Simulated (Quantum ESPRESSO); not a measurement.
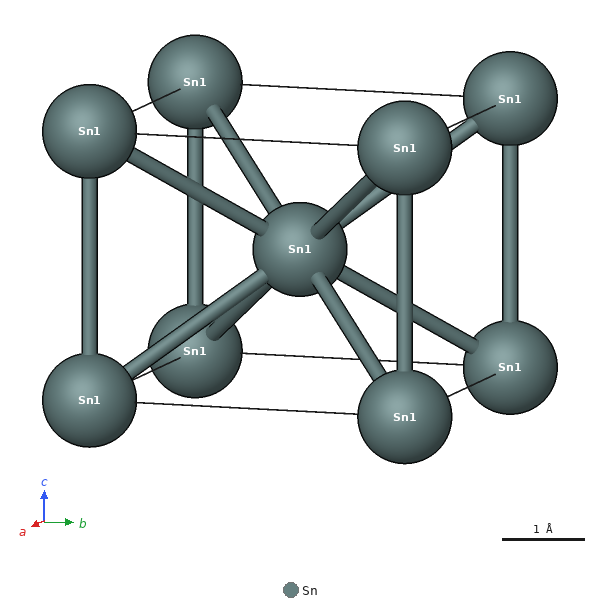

Fig. 1: The structure (ball-and-stick view of the cell 2 times as large as that of the calculation, set on its symmetry axes, seen slightly off an axis; atoms are numbered from 1 in the order of the input). An atom can appear more than once, as a periodic image.

**Sn: band-structure run**

Sn (1 atom in the cell), computed with Kohn-Sham DFT of a periodic cell, PBEsol, spin-orbit coupling, PseudoDojo 0.4 FR PBEsol standard, no spin polarisation (Quantum ESPRESSO 7.5).

The structure derives from a Materials Project entry.

The input
```
&CONTROL
  calculation = 'scf'
  prefix = 'pwscf'
  outdir = './tmp'
  pseudo_dir = './pseudo'
  tprnfor = .true.
  tstress = .true.
  disk_io = 'low'
/
&SYSTEM
  ibrav = 0
  celldm(1) = 8
  nat = 1
  ntyp = 1
  ecutwfc = 72
  nbnd = 26
  occupations = 'smearing'
  smearing = 'fd'
  degauss = 0.00367493
  noncolin = .true.
  lspinorb = .true.
/
&ELECTRONS
  conv_thr = 2d-10
  electron_maxstep = 120
  mixing_beta = 0.5
/
ATOMIC_SPECIES
Sn   118.7100 Sn.upf
CELL_PARAMETERS alat
 -0.4793265302226   0.4793265302226   0.3922976923850
  0.4793265302226  -0.4793265302226   0.3922976923850
  0.4793265302226   0.4793265302226  -0.3922976923850
ATOMIC_POSITIONS crystal
Sn     0.0000000000    0.0000000000    0.0000000000
K_POINTS automatic
10 10 10 0 0 0
```

File bands.in
```
&CONTROL
  calculation = 'bands'
  prefix = 'pwscf'
  outdir = './tmp'
  pseudo_dir = './pseudo'
  disk_io = 'low'
  verbosity = 'high'
/
&SYSTEM
  ibrav = 0
  celldm(1) = 8
  nat = 1
  ntyp = 1
  ecutwfc = 72
  nbnd = 26
  occupations = 'smearing'
  smearing = 'fd'
  degauss = 0.00367493
  noncolin = .true.
  lspinorb = .true.
/
&ELECTRONS
  conv_thr = 1d-08
  electron_maxstep = 120
  mixing_beta = 0.5
  diago_full_acc = .true.
  startingwfc = 'random'
/
ATOMIC_SPECIES
Sn   118.7100 Sn.upf
CELL_PARAMETERS alat
 -0.4793265302226   0.4793265302226   0.3922976923850
  0.4793265302226  -0.4793265302226   0.3922976923850
  0.4793265302226   0.4793265302226  -0.3922976923850
ATOMIC_POSITIONS crystal
Sn     0.0000000000    0.0000000000    0.0000000000
K_POINTS crystal
60
 0.0000000000  0.0000000000  0.0000000000 1
 0.0000000000  0.0000000000  0.0833333333 1
 0.0000000000  0.0000000000  0.1666666667 1
 0.0000000000  0.0000000000  0.2500000000 1
 0.0000000000  0.0000000000  0.3333333333 1
 0.0000000000  0.0000000000  0.4166666667 1
 0.0000000000  0.0000000000  0.5000000000 1
-0.0833333333  0.0833333333  0.5000000000 1
-0.1666666667  0.1666666667  0.5000000000 1
-0.2500000000  0.2500000000  0.5000000000 1
-0.3333333333  0.3333333333  0.5000000000 1
-0.4166666667  0.4166666667  0.5000000000 1
-0.5000000000  0.5000000000  0.5000000000 1
-0.4444444444  0.4444444444  0.4444444444 1
-0.3888888889  0.3888888889  0.3888888889 1
-0.3333333333  0.3333333333  0.3333333333 1
-0.2777777778  0.2777777778  0.2777777778 1
-0.2222222222  0.2222222222  0.2222222222 1
-0.1666666667  0.1666666667  0.1666666667 1
-0.1111111111  0.1111111111  0.1111111111 1
-0.0555555556  0.0555555556  0.0555555556 1
 0.0000000000  0.0000000000  0.0000000000 1
 0.0463843371  0.0463843371 -0.0463843371 1
 0.0927686742  0.0927686742 -0.0927686742 1
 0.1391530112  0.1391530112 -0.1391530112 1
 0.1855373483  0.1855373483 -0.1855373483 1
 0.2319216854  0.2319216854 -0.2319216854 1
 0.2783060225  0.2783060225 -0.2783060225 1
 0.3246903595  0.3246903595 -0.3246903595 1
 0.3710746966  0.3710746966 -0.3710746966 1
 0.4174590337  0.4174590337 -0.4174590337 1
 0.3965266545  0.3965266545 -0.3340266545 1
 0.3755942753  0.3755942753 -0.2505942753 1
 0.3546618961  0.3546618961 -0.1671618961 1
 0.3337295168  0.3337295168 -0.0837295168 1
 0.3127971376  0.3127971376 -0.0002971376 1
 0.2918647584  0.2918647584  0.0831352416 1
 0.2709323792  0.2709323792  0.1665676208 1
 0.2500000000  0.2500000000  0.2500000000 1
 0.2000000000  0.3000000000  0.2000000000 1
 0.1500000000  0.3500000000  0.1500000000 1
 0.1000000000  0.4000000000  0.1000000000 1
 0.0500000000  0.4500000000  0.0500000000 1
 0.0000000000  0.5000000000  0.0000000000 1
-0.0596370048  0.5117915666  0.0596370048 1
-0.1192740096  0.5235831332  0.1192740096 1
-0.1789110144  0.5353746998  0.1789110144 1
-0.2385480193  0.5471662665  0.2385480193 1
-0.2981850241  0.5589578331  0.2981850241 1
-0.3578220289  0.5707493997  0.3578220289 1
-0.4174590337  0.5825409663  0.4174590337 1
-0.5000000000  0.5000000000  0.5000000000 1
 0.0000000000  0.0000000000  0.5000000000 1
 0.0357142857  0.0357142857  0.4642857143 1
 0.0714285714  0.0714285714  0.4285714286 1
 0.1071428571  0.1071428571  0.3928571429 1
 0.1428571429  0.1428571429  0.3571428571 1
 0.1785714286  0.1785714286  0.3214285714 1
 0.2142857143  0.2142857143  0.2857142857 1
 0.2500000000  0.2500000000  0.2500000000 1
```

Machine: 2 threads of Arm Neoverse V2, 24 GiB of memory available, shared host.

Run as:
```bash
OMP_NUM_THREADS=1 mpirun -n 2 pw.x -nk 2 -in pw.in > pw.out
OMP_NUM_THREADS=1 mpirun -n 2 pw.x -nk 2 -in bands.in > bands.out
```

What the program printed
```
This program is part of the open-source Quantum ESPRESSO suite
     for quantum simulation of materials; please cite
         "P. Giannozzi et al., J. Phys.:Condens. Matter 21 395502 (2009);
         "P. Giannozzi et al., J. Phys.:Condens. Matter 29 465901 (2017);
         "P. Giannozzi et al., J. Chem. Phys. 152 154105 (2020);
          URL
     in publications or presentations arising from this work. More details at

     Message from routine setup:
     using ibrav=0 with symmetry is DISCOURAGED, use correct ibrav instead

     K-points division:     npool     =       2
     Subspace diagonalization in iterative solution of the eigenvalue problem:
     a serial algorithm will be used

     G-vector sticks info
     --------------------
     sticks:   dense  smooth     PW     G-vecs:    dense   smooth      PW
     Sum         769     769    267                15241    15241    3091

     Using Slab Decomposition

     bravais-lattice index     =            0
     lattice parameter (alat)  =       8.0000  a.u.
     unit-cell volume          =     184.5902 (a.u.)^3
     number of atoms/cell      =            1
     number of atomic types    =            1
     number of electrons       =        14.00
     number of Kohn-Sham states=           26
     kinetic-energy cutoff     =      72.0000  Ry
     charge density cutoff     =     288.0000  Ry
     scf convergence threshold =      2.0E-10
     mixing beta               =       0.5000
     number of iterations used =            8  plain     mixing
     Exchange-correlation= PBESOL
                           (   1   4  10   8   0   0   0)
     Non magnetic calculation with spin-orbit

     celldm(1)=   8.000000  celldm(2)=   0.000000  celldm(3)=   0.000000
     celldm(4)=   0.000000  celldm(5)=   0.000000  celldm(6)=   0.000000

     crystal axes: (cart. coord. in units of alat)
               a(1) = (  -0.479327   0.479327   0.392298 )
               a(2) = (   0.479327  -0.479327   0.392298 )
               a(3) = (   0.479327   0.479327  -0.392298 )

     reciprocal axes: (cart. coord. in units 2 pi/alat)
               b(1) = ( -0.000000  1.043130  1.274542 )
               b(2) = (  1.043130 -0.000000  1.274542 )
               b(3) = (  1.043130  1.043130  0.000000 )

     PseudoPot. # 1 for Sn read from file:
     Sn.upf
     Pseudo is Norm-conserving + core correction, Zval = 14.0
     Generated using ONCVPSP code by D. R. Hamann
     Using radial grid of 1648 points, 10 beta functions with:
                l(1) =   0
                l(2) =   0
                l(3) =   1
                l(4) =   1
                l(5) =   1
                l(6) =   1
                l(7) =   2
                l(8) =   2
                l(9) =   2
               l(10) =   2

     atomic species   valence    mass     pseudopotential
     Sn               14.00   118.71000     Sn( 1.00)

     16 Sym. Ops., with inversion, found

   Cartesian axes

     site n.     atom                  positions (alat units)
         1        Sn     tau(   1) = (   0.0000000   0.0000000   0.0000000  )

     number of k points=   102  Fermi-Dirac smearing, width (Ry)=  0.0037

     Number of k-points >= 100: set verbosity='high' to print them.

     Dense  grid:    15241 G-vectors     FFT dimensions: (  36,  36,  36)

     Initial potential from superposition of free atoms

     starting charge      13.9986, renormalised to      14.0000
     Starting wfcs are   18 randomized atomic wfcs +    8 random wfcs

     Self-consistent Calculation

     iteration #  1     ecut=    72.00 Ry     beta= 0.50
     Davidson diagonalization with overlap
     ethr =  1.00E-02,  avg # of iterations =  4.7

     Threshold (ethr) on eigenvalues was too large:
     Diagonalizing with lowered threshold

     Davidson diagonalization with overlap
     c_bands:  1 eigenvalues not converged
     ethr =  2.18E-05,  avg # of iterations =  6.2

     total energy              =    -157.18331968 Ry
     estimated scf accuracy    <       0.00308536 Ry

     iteration #  2     ecut=    72.00 Ry     beta= 0.50
     Davidson diagonalization with overlap
     ethr =  2.20E-05,  avg # of iterations =  1.0

     total energy              =    -157.18358080 Ry
     estimated scf accuracy    <       0.00030620 Ry

     iteration #  3     ecut=    72.00 Ry     beta= 0.50
     Davidson diagonalization with overlap
     ethr =  2.19E-06,  avg # of iterations =  2.6

     total energy              =    -157.18360246 Ry
     estimated scf accuracy    <       0.00002949 Ry

     iteration #  4     ecut=    72.00 Ry     beta= 0.50
     Davidson diagonalization with overlap
     ethr =  2.11E-07,  avg # of iterations =  1.0

     total energy              =    -157.18360425 Ry
     estimated scf accuracy    <       0.00000073 Ry

     iteration #  5     ecut=    72.00 Ry     beta= 0.50
     Davidson diagonalization with overlap
     ethr =  5.20E-09,  avg # of iterations =  2.7

     total energy              =    -157.18360447 Ry
     estimated scf accuracy    <       0.00000005 Ry

     iteration #  6     ecut=    72.00 Ry     beta= 0.50
     Davidson diagonalization with overlap
     ethr =  3.40E-10,  avg # of iterations =  2.1

     total energy              =    -157.18360447 Ry
     estimated scf accuracy    <          2.1E-09 Ry

     iteration #  7     ecut=    72.00 Ry     beta= 0.50
     Davidson diagonalization with overlap
     ethr =  1.53E-11,  avg # of iterations =  2.6

     End of self-consistent calculation

     Number of k-points >= 100: set verbosity='high' to print the bands.

     the Fermi energy is    10.8206 ev

!    total energy              =    -157.18360447 Ry
     estimated scf accuracy    <          9.4E-11 Ry
     smearing contrib. (-TS)   =      -0.00034807 Ry
     internal energy E=F+TS    =    -157.18325640 Ry

     The total energy is F=E-TS. E is the sum of the following terms:
     one-electron contribution =     -47.91066882 Ry
     hartree contribution      =      33.56241937 Ry
     xc contribution           =     -43.57082675 Ry
     ewald contribution        =     -99.26418021 Ry

     convergence has been achieved in   7 iterations

     Forces acting on atoms (cartesian axes, Ry/au):

     atom    1 type  1   force =     0.00000000    0.00000000    0.00000000

     Total force =     0.000000     Total SCF correction =     0.000000

     Computing stress (Cartesian axis) and pressure

          total   stress  (Ry/bohr**3)                   (kbar)     P=      -17.83
  -0.00014415   0.00000000   0.00000000          -21.20        0.00        0.00
   0.00000000  -0.00014415   0.00000000            0.00      -21.20        0.00
   0.00000000   0.00000000  -0.00007538            0.00        0.00      -11.09

=------------------------------------------------------------------------------=
   JOB DONE.
=------------------------------------------------------------------------------=
```

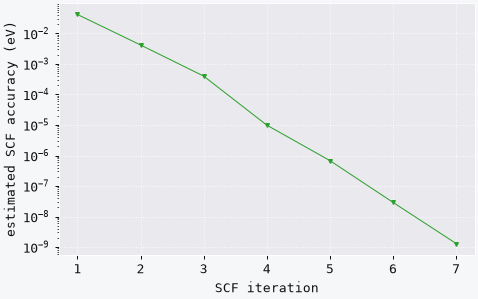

Fig. 2: Convergence of the self-consistent field: estimated SCF accuracy against the iteration. The field takes 7 iterations in all.

Key numbers

- outcome: converged
- space group (tolerance 0.01 Å): I4/mmm (139)
- electrons treated: 14
- free energy: −2138.5919 eV
- Fermi energy: 10.821 eV
- gap on the k-point mesh: none (metallic)
- pressure: −1.78 GPa
- largest force (length of the vector): under 0.001 eV/Å
- wall time: 2 min (CPU time 3.9 min)
- peak memory: 0.32 GiB
